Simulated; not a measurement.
**NbRh: geometry relaxation**

- system: NbRh (P4/mmm, 2 atoms in the cell)
- method: DFT, PBEsol, PAW with the program's default frozen-core files, scalar-relativistic, no spin polarisation

The structure derives from an entry of the Crystallography Open Database. It belongs to a series of runs on one base structure; here: cell and atoms relaxed, PAW files.

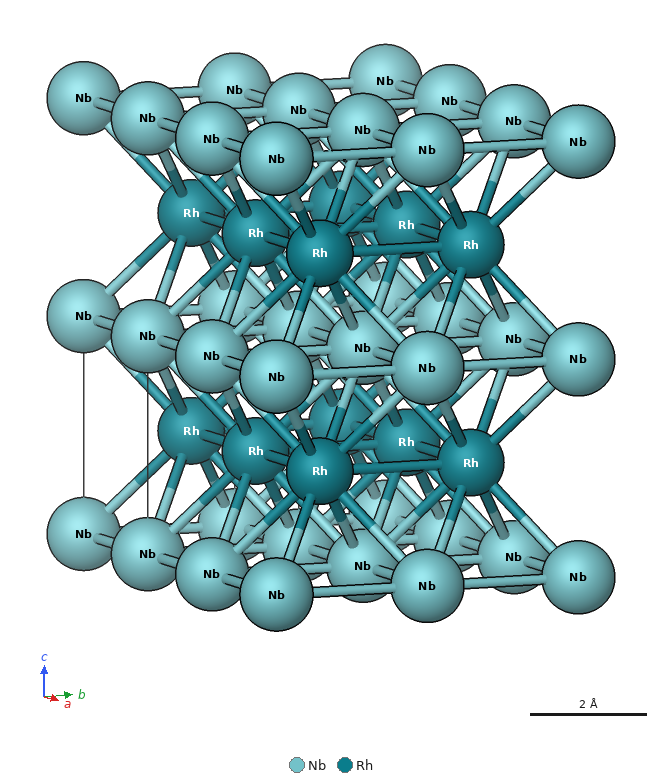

Figure 1. The structure as given in the input (ball-and-stick view of the cell of the calculation, repeated 3 × 2 × 2, seen slightly off an axis). An atom can appear more than once, as a periodic image.

**The input**
```yaml
crystal:
  lattice:
    - [2.842, 0.0, 0.0]
    - [0.0, 2.842, 0.0]
    - [0.0, 0.0, 3.809]
  atoms:
    - { symbol: Nb, position: [0.0, 0.0, 0.0] }
    - { symbol: Rh, position: [0.5, 0.5, 0.5] }
kpoints:
  mp_grid: { grid: [14, 14, 11] }
scf:
  occupations: { method: fermi_dirac, width: 0.05 }
hamiltonian:
  xc: pbesol
  pseudopotentials: { kind: paw }
output:
  forces: true
  stress: true
relax:
  f_tol: 0.005
  max_steps: 50
  cell: {}
```

Run on 1 thread of Arm Neoverse N1, 98 GiB of memory available, shared host.

Command:
```bash
dft run input.yaml --threads 1 --pin off --max-ram 2048MiB --backend cpu --events-out ev --progress --plain --runs-dir out
```

**Log**
```
Engine: dft, aarch64-unknown-linux-gnu
Pseudopotentials: kind: paw
Pseudopotential: Nb, paw, valence charge 13, recommended cutoff 420 eV (normal), Nb.paw
Pseudopotential: Rh, paw, valence charge 17, recommended cutoff 420 eV (normal), Rh.paw
Functional definition: PBEsol
  exchange = pbesol_x
  correlation = pbesol_c
Crystal: 2 atoms, lattice volume = 30.765 Å³
Basis set: ecut = 420 eV, 617 PW (Γ), exchange–correlation on 40×40×54 points (8 copies of the dense FFT grid, shifted against one another)
Bands: 19, of which v1, the nominal top of the filled ones, is band 15 counted from 1 (14 counted from 0)
Symmetry: 16 space group operations
Space group: P4/mmm (ITA 123), of the structure as read, at distance tolerance 3.1e-5 Å
k-points: 216 of 2156
Non-local potential: Nb, projectors of the file, l = 0: 3, l = 1: 2, l = 2: 2, l = 3: 1
Non-local potential: Rh, projectors of the file, l = 0: 3, l = 1: 2, l = 2: 2, l = 3: 1
PAW form: soft (Blöchl's): semilocal exchange-correlation on the pseudo side does not see the compensation charge
PAW frozen core: Nb, regenerated for the run's functional, and the local potential with it (the file was generated under x = pbe(κ = 0.804, μ = 0.2195149727645171), c = pbe(β = 0.06672455060314922))
PAW frozen core: Rh, regenerated for the run's functional, and the local potential with it (the file was generated under x = pbe(κ = 0.804, μ = 0.2195149727645171), c = pbe(β = 0.06672455060314922))
PAW one-centre angular grid: Nb, 590 points (default); XC on 64 Gauss nodes
PAW one-centre angular grid: Rh, 590 points (default); XC on 64 Gauss nodes
Initial density: superposition of atomic densities (neutral atoms: chi_scale 0, normalization atom), corrected by the library's trained network
Initial wavefunctions: pseudopotential atomic-orbital guess
Functional: x = pbesol(κ = 0.804, μ = 0.12345679012345678), c = pbesol(β = 0.046)
SCF iter   1: F=—  HF=-10835.055827 eV  |F-HF|=—  |Δ(HF+E_count)|=         —  Δρ=5.93e-3  dr2=8.82e-3  ethr=1.77e-3  ⟨swp⟩=4.5  Hψ=16712  notcnv=0
preconditioner: auto → none  [metal: Δε(μ)=0.004 eV  Ē_g=5.314 eV  σ=0.050 eV  W_gap=0.02  n_scr=6 (ndim 8)  ℏωp=25.0 eV  f_vac=0.000  D(μ)=1.70/eV (n_scr^D=18)  sad-step TF]
SCF iter   2: F=—  HF=-10835.056147 eV  |F-HF|=—  |Δ(HF+E_count)|=   3.20e-4  Δρ=3.70e-3  dr2=5.84e-3  ethr=2.94e-5  ⟨swp⟩=2.1  Hψ=6844  notcnv=0
SCF iter   3: F=—  HF=-10835.055134 eV  |F-HF|=—  |Δ(HF+E_count)|=   1.01e-3  Δρ=4.99e-4  dr2=8.18e-5  ethr=1.95e-5  ⟨swp⟩=1.9  Hψ=4847  notcnv=0
SCF iter   4: F=—  HF=-10835.055131 eV  |F-HF|=—  |Δ(HF+E_count)|=   2.67e-6  Δρ=1.39e-4  dr2=7.46e-6  ethr=2.73e-7  ⟨swp⟩=2.2  Hψ=6033  notcnv=0
SCF iter   5: F=—  HF=-10835.055130 eV  |F-HF|=—  |Δ(HF+E_count)|=   8.18e-7  Δρ=2.60e-5  dr2=1.26e-7  ethr=2.49e-8  ⟨swp⟩=2.5  Hψ=6687  notcnv=0
SCF iter   6: F=-10835.055130 eV  HF=-10835.055130 eV  |F-HF|=2.70e-9  |Δ(HF+E_count)|=   3.01e-8  Δρ=5.84e-6  dr2=4.78e-9  ethr=3.33e-10  ⟨swp⟩=4.0  Hψ=12948  notcnv=0
SCF 1 converged in 6 iterations: F = -10835.055130 eV  dr2 = 4.78e-9
  greatest PAW one-centre occupation: 1.000 electrons in one spin orbital (limit 2), on the Rh atom at site 1 (counted from 0), in its partial waves of l = 0
relax step   1: F+E_penalty+E_count = -10835.05513023 eV  Δ(F+E_penalty+E_count) = +0.000e0 eV  max|allowed force component| = 4.171e-29 eV/Å  Δτ_max = 0.0000 Å  P = -0.705 GPa  Ω = 30.765 Å³  (6 SCF iters, dr2 threshold 1.00e-7 eV, accepted)
Crystal: 2 atoms, lattice volume = 30.497 Å³
Initial density: handed on by an earlier stage of this run
Initial wavefunctions: those handed on with the density
iter 1 solved again at ethr=3.75e-5 eV; its pass at ethr=3.10e-3 eV (dr2=1.13e-2 eV) is discarded
SCF iter   1: F=—  HF=-10835.057162 eV  |F-HF|=—  |Δ(HF+E_count)|=         —  Δρ=4.15e-3  dr2=1.03e-2  ethr=3.75e-5  ⟨swp⟩=1.4  Hψ=21806  notcnv=0
preconditioner: auto → none  [metal: Δε(μ)=0.002 eV  Ē_g=5.319 eV  σ=0.050 eV  W_gap=0.01  n_scr=6 (ndim 8)  ℏωp=25.2 eV  f_vac=0.000  D(μ)=1.69/eV (n_scr^D=18)]
SCF iter   2: F=—  HF=-10835.056077 eV  |F-HF|=—  |Δ(HF+E_count)|=   1.09e-3  Δρ=1.44e-3  dr2=1.15e-3  ethr=3.42e-5  ⟨swp⟩=1.0  Hψ=4106  notcnv=0
SCF iter   3: F=—  HF=-10835.055929 eV  |F-HF|=—  |Δ(HF+E_count)|=   1.48e-4  Δρ=2.70e-4  dr2=3.61e-5  ethr=3.82e-6  ⟨swp⟩=1.1  Hψ=4123  notcnv=0
SCF iter   4: F=—  HF=-10835.055931 eV  |F-HF|=—  |Δ(HF+E_count)|=   1.66e-6  Δρ=5.58e-5  dr2=5.23e-7  ethr=1.20e-7  ⟨swp⟩=1.5  Hψ=4341  notcnv=0
iter 5 did not close the SCF: its close was put off for the readings that it lacked (scf_convergence_deferred on its scf_iter line)
SCF iter   5: F=-10835.055931 eV  HF=-10835.055931 eV  |F-HF|=1.50e-8  |Δ(HF+E_count)|=   6.70e-8  Δρ=1.39e-5  dr2=3.03e-8  ethr=1.74e-9  ⟨swp⟩=2.1  Hψ=6306  notcnv=0
SCF iter   6: F=-10835.055931 eV  HF=-10835.055931 eV  |F-HF|=1.04e-9  |Δ(HF+E_count)|=   5.39e-9  Δρ=2.42e-6  dr2=1.61e-9  ethr=1.01e-10  ⟨swp⟩=1.3  Hψ=12578  notcnv=0
SCF 2 converged in 6 iterations: F = -10835.055931 eV  dr2 = 1.61e-9
relax step   2: F+E_penalty+E_count = -10835.05593062 eV  Δ(F+E_penalty+E_count) = -8.004e-4 eV  max|allowed force component| = 6.212e-30 eV/Å  Δτ_max = 0.0000 Å  P = +1.191 GPa  Ω = 30.497 Å³  energy of the carried Pulay correction = +9.910e-5 eV  (6 SCF iters, dr2 threshold 2.00e-7 eV, accepted)
Crystal: 2 atoms, lattice volume = 30.690 Å³
iter 1 solved again at ethr=9.71e-6 eV; its pass at ethr=3.10e-3 eV (dr2=2.91e-3 eV) is discarded
SCF iter   1: F=—  HF=-10835.057073 eV  |F-HF|=—  |Δ(HF+E_count)|=         —  Δρ=2.20e-3  dr2=2.95e-3  ethr=9.71e-6  ⟨swp⟩=2.4  Hψ=21522  notcnv=0
preconditioner: auto → none  [metal: Δε(μ)=0.012 eV  Ē_g=5.309 eV  σ=0.050 eV  W_gap=0.06  n_scr=6 (ndim 8)  ℏωp=25.1 eV  f_vac=0.000  D(μ)=1.72/eV (n_scr^D=18)]
SCF iter   2: F=—  HF=-10835.056779 eV  |F-HF|=—  |Δ(HF+E_count)|=   2.95e-4  Δρ=6.82e-4  dr2=2.93e-4  ethr=9.71e-6  ⟨swp⟩=1.0  Hψ=4107  notcnv=0
SCF iter   3: F=—  HF=-10835.056735 eV  |F-HF|=—  |Δ(HF+E_count)|=   4.37e-5  Δρ=2.08e-4  dr2=2.00e-5  ethr=9.77e-7  ⟨swp⟩=1.0  Hψ=4113  notcnv=0
SCF iter   4: F=—  HF=-10835.056737 eV  |F-HF|=—  |Δ(HF+E_count)|=   2.49e-6  Δρ=4.44e-5  dr2=4.42e-7  ethr=6.68e-8  ⟨swp⟩=2.5  Hψ=6328  notcnv=0
iter 5 did not close the SCF: its close was put off for the readings that it lacked (scf_convergence_deferred on its scf_iter line)
SCF iter   5: F=-10835.056737 eV  HF=-10835.056737 eV  |F-HF|=7.42e-9  |Δ(HF+E_count)|=   1.16e-7  Δρ=1.29e-5  dr2=2.13e-8  ethr=1.47e-9  ⟨swp⟩=2.2  Hψ=6703  notcnv=0
SCF iter   6: F=-10835.056737 eV  HF=-10835.056737 eV  |F-HF|=5.18e-10  |Δ(HF+E_count)|=  4.37e-11  Δρ=2.02e-6  dr2=7.72e-10  ethr=7.09e-11  ⟨swp⟩=2.0  Hψ=12293  notcnv=0
SCF 3 converged in 6 iterations: F = -10835.056737 eV  dr2 = 7.72e-10
relax step   3: F+E_penalty+E_count = -10835.05673735 eV  Δ(F+E_penalty+E_count) = -8.067e-4 eV  max|allowed force component| = 2.603e-29 eV/Å  Δτ_max = 0.0000 Å  P = -0.288 GPa  Ω = 30.690 Å³  energy of the carried Pulay correction = +2.861e-5 eV  (6 SCF iters, dr2 threshold 2.00e-7 eV, accepted)
Crystal: 2 atoms, lattice volume = 30.656 Å³
iter 1 solved again at ethr=9.97e-8 eV; its pass at ethr=3.10e-3 eV (dr2=2.99e-5 eV) is discarded
SCF iter   1: F=—  HF=-10835.056789 eV  |F-HF|=—  |Δ(HF+E_count)|=         —  Δρ=2.45e-4  dr2=2.97e-5  ethr=9.97e-8  ⟨swp⟩=2.2  Hψ=21178  notcnv=0
preconditioner: auto → none  [metal: Δε(μ)=0.018 eV  Ē_g=5.306 eV  σ=0.050 eV  W_gap=0.09  n_scr=6 (ndim 8)  ℏωp=25.1 eV  f_vac=0.000  D(μ)=1.73/eV (n_scr^D=18)]
SCF iter   2: F=—  HF=-10835.056791 eV  |F-HF|=—  |Δ(HF+E_count)|=   2.69e-6  Δρ=7.43e-5  dr2=2.62e-6  ethr=9.92e-8  ⟨swp⟩=1.1  Hψ=4115  notcnv=0
SCF iter   3: F=—  HF=-10835.056791 eV  |F-HF|=—  |Δ(HF+E_count)|=   3.89e-7  Δρ=2.95e-5  dr2=3.21e-7  ethr=8.72e-9  ⟨swp⟩=2.0  Hψ=5855  notcnv=0
iter 4 did not close the SCF: its close was put off for the readings that it lacked (scf_convergence_deferred on its scf_iter line)
SCF iter   4: F=-10835.056791 eV  HF=-10835.056791 eV  |F-HF|=5.13e-10  |Δ(HF+E_count)|=   4.47e-8  Δρ=5.55e-6  dr2=2.89e-9  ethr=1.07e-9  ⟨swp⟩=2.3  Hψ=5439  notcnv=0
iter 5 did not close the SCF: its close was put off for the readings that it lacked (scf_convergence_deferred on its scf_iter line)
SCF iter   5: F=-10835.056791 eV  HF=-10835.056791 eV  |F-HF|=3.20e-10  |Δ(HF+E_count)|=  1.60e-10  Δρ=1.01e-6  dr2=3.70e-10  ethr=9.64e-12  ⟨swp⟩=2.0  Hψ=6111  notcnv=0
SCF iter   6: F=-10835.056791 eV  HF=-10835.056791 eV  |F-HF|=0.00e0  |Δ(HF+E_count)|=  3.64e-11  Δρ=1.00e-7  dr2=1.16e-12  ethr=1.23e-12  ⟨swp⟩=1.0  Hψ=9138  notcnv=0
SCF 4 converged in 6 iterations: F = -10835.056791 eV  dr2 = 1.16e-12
relax step   4: F+E_penalty+E_count = -10835.05679103 eV  Δ(F+E_penalty+E_count) = -5.367e-5 eV  max|allowed force component| = 1.010e-28 eV/Å  Δτ_max = 0.0000 Å  P = -0.004 GPa  Ω = 30.656 Å³  energy of the carried Pulay correction = +4.093e-5 eV  (6 SCF iters, dr2 threshold 2.00e-7 eV, accepted)
Initial wavefunctions: pseudopotential atomic-orbital guess (no wavefunctions were taken with the density)
iter 1 solved again at ethr=3.94e-8 eV; its pass at ethr=3.10e-3 eV (dr2=1.18e-5 eV) is discarded
SCF iter   1: F=—  HF=-10835.056749 eV  |F-HF|=—  |Δ(HF+E_count)|=         —  Δρ=1.59e-5  dr2=8.88e-9  ethr=3.94e-8  ⟨swp⟩=3.0  Hψ=27659  notcnv=0
preconditioner: auto → none  [metal: Δε(μ)=0.018 eV  Ē_g=5.307 eV  σ=0.050 eV  W_gap=0.09  n_scr=6 (ndim 8)  ℏωp=25.1 eV  f_vac=0.000  D(μ)=1.72/eV (n_scr^D=18)]
SCF iter   2: F=—  HF=-10835.056754 eV  |F-HF|=—  |Δ(HF+E_count)|=   4.56e-6  Δρ=7.17e-6  dr2=1.45e-9  ethr=2.96e-11  ⟨swp⟩=2.1  Hψ=7344  notcnv=0
SCF iter   3: F=—  HF=-10835.056754 eV  |F-HF|=—  |Δ(HF+E_count)|=   3.03e-9  Δρ=1.40e-6  dr2=7.46e-11  ethr=4.85e-12  ⟨swp⟩=2.8  Hψ=7444  notcnv=0
iter 4 did not close the SCF: its close was put off for the readings that it lacked (scf_convergence_deferred on its scf_iter line)
SCF iter   4: F=-10835.056754 eV  HF=-10835.056754 eV  |F-HF|=3.64e-12  |Δ(HF+E_count)|=  1.27e-10  Δρ=2.84e-7  dr2=1.03e-11  ethr=1.00e-12  ⟨swp⟩=2.2  Hψ=5193  notcnv=0
iter 5 did not close the SCF: its close was put off for the readings that it lacked (scf_convergence_deferred on its scf_iter line)
SCF iter   5: F=-10835.056754 eV  HF=-10835.056754 eV  |F-HF|=0.00e0  |Δ(HF+E_count)|=  3.64e-12  Δρ=4.65e-8  dr2=2.10e-13  ethr=1.00e-12  ⟨swp⟩=1.0  Hψ=4104  notcnv=0
iter 6 did not close the SCF: its close was put off for the readings that it lacked (scf_convergence_deferred on its scf_iter line)
SCF iter   6: F=-10835.056754 eV  HF=-10835.056754 eV  |F-HF|=1.82e-12  |Δ(HF+E_count)|=  1.82e-12  Δρ=6.37e-9  dr2=1.38e-14  ethr=1.00e-12  ⟨swp⟩=1.0  Hψ=4104  notcnv=0
iter 7 did not close the SCF: its close was put off for the readings that it lacked (scf_convergence_deferred on its scf_iter line)
SCF iter   7: F=-10835.056754 eV  HF=-10835.056754 eV  |F-HF|=1.82e-12  |Δ(HF+E_count)|=  1.82e-12  Δρ=1.28e-9  dr2=2.66e-16  ethr=1.00e-12  ⟨swp⟩=1.0  Hψ=4104  notcnv=0
SCF iter   8: F=-10835.056754 eV  HF=-10835.056754 eV  |F-HF|=3.64e-12  |Δ(HF+E_count)|=  3.64e-12  Δρ=2.72e-10  dr2=7.32e-18  ethr=1.00e-12  ⟨swp⟩=2.0  Hψ=10022  notcnv=0
SCF 5 converged in 8 iterations: F = -10835.056754 eV  dr2 = 7.32e-18
relax step   5: F+E_penalty+E_count = -10835.05675368 eV  Δ(F+E_penalty+E_count) = +3.735e-5 eV  max|allowed force component| = 2.682e-29 eV/Å  Δτ_max = 0.0000 Å  P = -0.004 GPa  Ω = 30.656 Å³  stress off target by 7.22e-3 GPa  SCF on the basis re-selected at this cell (its energy is not comparable with the rows above)  (8 SCF iters)
```

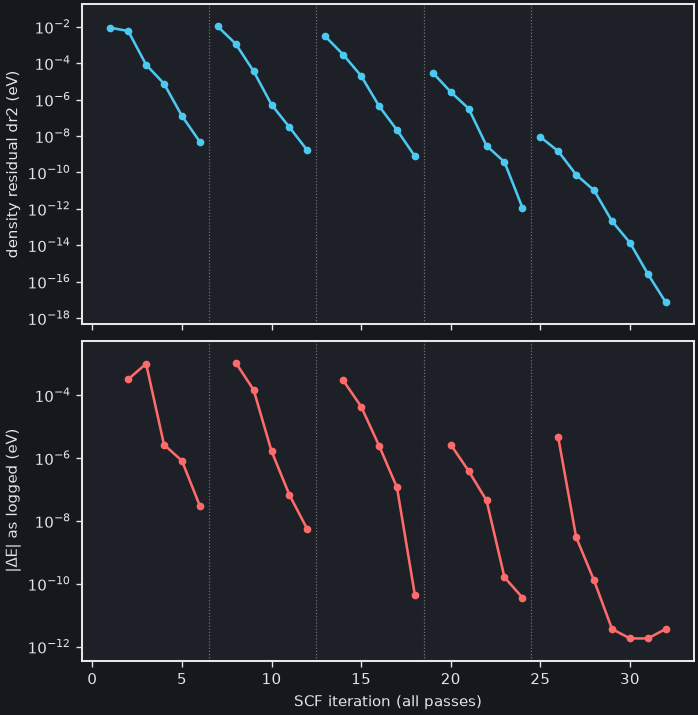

Figure 2. Convergence of the self-consistent field: density residual dr2 and size of the energy change against the SCF iteration. The dotted lines part the SCF passes of the relaxation: geometry steps, rejected trials and re-solves on a re-selected basis. The 5 passes take 6 to 8 iterations each, 32 in all.

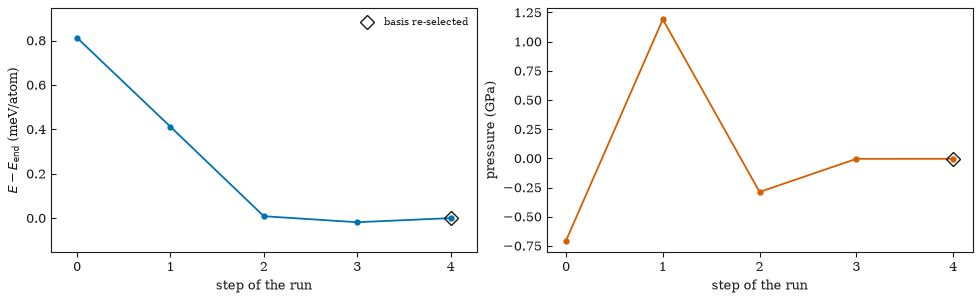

Figure 3. Progress of the relaxation, step by step (the first geometry is step 0 here and step 1 in the log).

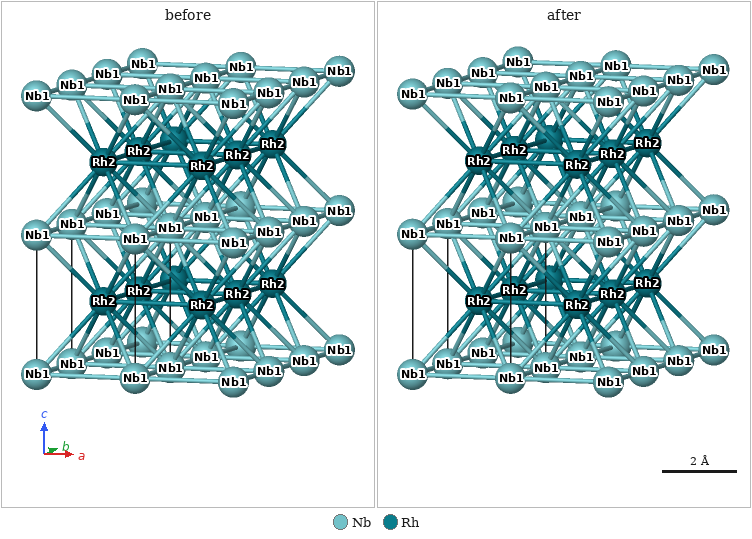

Figure 4. Before (left) and after (right) the relaxation, at one scale (ball-and-stick view of the cell of the calculation, repeated 2 × 3 × 2, seen slightly off an axis). The atoms keep their places relative to the cell (all moves are under 0.005 Å). The volume changes by −0.4 %, with a = b 2.842 → 2.828 Å (−0.5 %), c 3.809 → 3.834 Å (+0.7 %). Among the contacts that change: Nb1–Nb1 2.842 → 2.828 Å, Rh2–Rh2 2.842 → 2.828 Å. The space group stays P4/mmm (No. 123). Over 3 geometry steps the energy falls by 0.8 meV per atom. All forces vanish by symmetry, so only the cell relaxes. The pressure goes from −0.71 to 0.00 GPa. A last SCF at the same geometry on a re-selected plane-wave basis shifts the energy by +0.0 meV per atom. (Atoms are counted from 1 in the order of the input.)

```
basis re-selected at this cell: Δ(F+E_penalty+E_count) = +3.735e-5 eV, ΔP = +0.000 GPa vs the last step (what re-selecting the basis moved, of the pressure what is left beyond the Pulay correction that the steps carried, after the strain that the cell walked since its last selection, with what the two solves' SCF thresholds leave and, on support functions, any second-order correction that the steps lacked; it is no measure of the basis error at this ecutwfc). This SCF's stress stands 7.22e-3 GPa from its target on what of the cell is left free (relax.cell.stress_tol is 5.00e-2 GPa) and its largest allowed force component is 2.68e-29 eV/Å (relax.f_tol is 5.00e-3 eV/Å): within both
SCF converged after 8 iterations
Free energy (F): -10835.056754 eV
Harris-Foulkes:  -10835.056754 eV  (|F-HF|=3.64e-12)
Internal energy: -10835.042493 eV  (E = F + TS)
E sigma→0 (E₀):  -10835.049623 eV
Entropy (-TS):   -0.014261 eV (-7.130 meV/atom)
Fermi energy:    20.594169 eV
--- Per-component energies (eV) ---
  E_band       = -149.779306
  E_kinetic    = 970.280796
  E_local      = -2363.206254  (includes V_loc(G=0)·N_el)
  E_nonlocal   = 476.840365
  E_hartree    = 819.442399
  E_xc         = -396.330870
  E_vxc        = -492.099864  (∫ρ·V_xc dr)
  E_paw        = -6541.442959  (= ΣΔE_a)
  E_vpaw       = -380.479980  (= ΣTr[D̂ρ^β])
  E_aug_tail   = 0.000833  (compensation charges beyond the density's cutoff)
  E_ewald      = -3801.091713
  E_core_change = 0.464909  (= ΣΔE_core)
  E_smearing   = -0.014261  (= −TS)
  E_closure    = -0.000000  (closes the sum)
  Σ components = -10835.056754   (vs F -10835.056754, Δ=0.00e0)
--- Forces (eV/Å), atoms counted from 1 ---
  atom   1  Nb     0.00000000    -0.00000000     0.00000000
  atom   2  Rh     0.00000000     0.00000000     0.00000000
  max |Σ_I F_I| component: 5.05e-29 eV/Å
--- Stress (GPa, compression-positive) ---
       -0.002387       0.000000       0.000000
        0.000000      -0.002387       0.000000
        0.000000       0.000000      -0.007219
  P = ⅓ Tr σ = -0.0040 GPa (-0.040 kbar)
--- Relaxed structure (4 steps of the walk, 4 accepted, 1 SCFs on fresh bases) ---
  F+E_penalty+E_count = -10835.05675368 eV   max|allowed force component| = 2.682e-29 eV/Å   (the final SCF, on the basis selected at the relaxed cell)
  cell:  # Å, volume = 30.6557 Å³
    - [2.827740739571095, -2.620210071667853e-34, 0.0]
    - [-2.620210071667853e-34, 2.827740739571095, 0.0]
    - [0.0, 0.0, 3.833820282977736]
  atoms:
    - { symbol: Nb, position: [-4.2089481048443337e-35, -1.0588548691432287e-36, 0.0] }
    - { symbol: Rh, position: [0.49999999999999994, 0.49999999999999994, 0.49999999999999994] }
```

**Trajectory as extended XYZ (Å, eV, eV/Å), 5 frames, from step=1 to step=5**
```
2
Lattice="2.8420 0.0000 0.0000 0.0000 2.8420 0.0000 0.0000 0.0000 3.8090" Properties=species:S:1:pos:R:3:forces:R:3 step=1 energy=-10835.05513 pressure_GPa=-0.71
Nb    0.0000    0.0000    0.0000    0.0000   0.0000   0.0000
Rh    1.4210    1.4210    1.9045    0.0000   0.0000   0.0000
2
Lattice="2.8175 0.0000 0.0000 0.0000 2.8175 0.0000 0.0000 0.0000 3.8419" Properties=species:S:1:pos:R:3:forces:R:3 step=2 energy=-10835.05593 pressure_GPa=1.19
Nb    0.0000    0.0000    0.0000    0.0000   0.0000   0.0000
Rh    1.4087    1.4087    1.9210    0.0000   0.0000   0.0000
2
Lattice="2.8280 0.0000 0.0000 0.0000 2.8280 0.0000 0.0000 0.0000 3.8374" Properties=species:S:1:pos:R:3:forces:R:3 step=3 energy=-10835.05674 pressure_GPa=-0.29
Nb    0.0000    0.0000    0.0000    0.0000   0.0000   0.0000
Rh    1.4140    1.4140    1.9187    0.0000   0.0000   0.0000
2
Lattice="2.8277 0.0000 0.0000 0.0000 2.8277 0.0000 0.0000 0.0000 3.8338" Properties=species:S:1:pos:R:3:forces:R:3 step=4 energy=-10835.05679 pressure_GPa=-0.00
Nb    0.0000    0.0000    0.0000    0.0000   0.0000   0.0000
Rh    1.4139    1.4139    1.9169    0.0000   0.0000   0.0000
2
Lattice="2.8277 0.0000 0.0000 0.0000 2.8277 0.0000 0.0000 0.0000 3.8338" Properties=species:S:1:pos:R:3:forces:R:3 step=5 energy=-10835.05675 pressure_GPa=-0.00
Nb    0.0000    0.0000    0.0000    0.0000   0.0000   0.0000
Rh    1.4139    1.4139    1.9169    0.0000   0.0000   0.0000
```

**Summary**

```tsv
quantity	value
outcome	converged
space group (tolerance 0.01 Å)	P4/mmm (123)
electrons treated	30
free energy	−10835.0568 eV
Fermi energy	20.594 eV
pressure	0.00 GPa
final volume	30.66 Å³
largest force (length of the vector) at the end	under 0.001 eV/Å
final cell	a = 2.828 Å, b = 2.828 Å, c = 3.834 Å, α = 90.00°, β = 90.00°, γ = 90.00°
wall time	45 s
peak memory	0.4 GiB
```
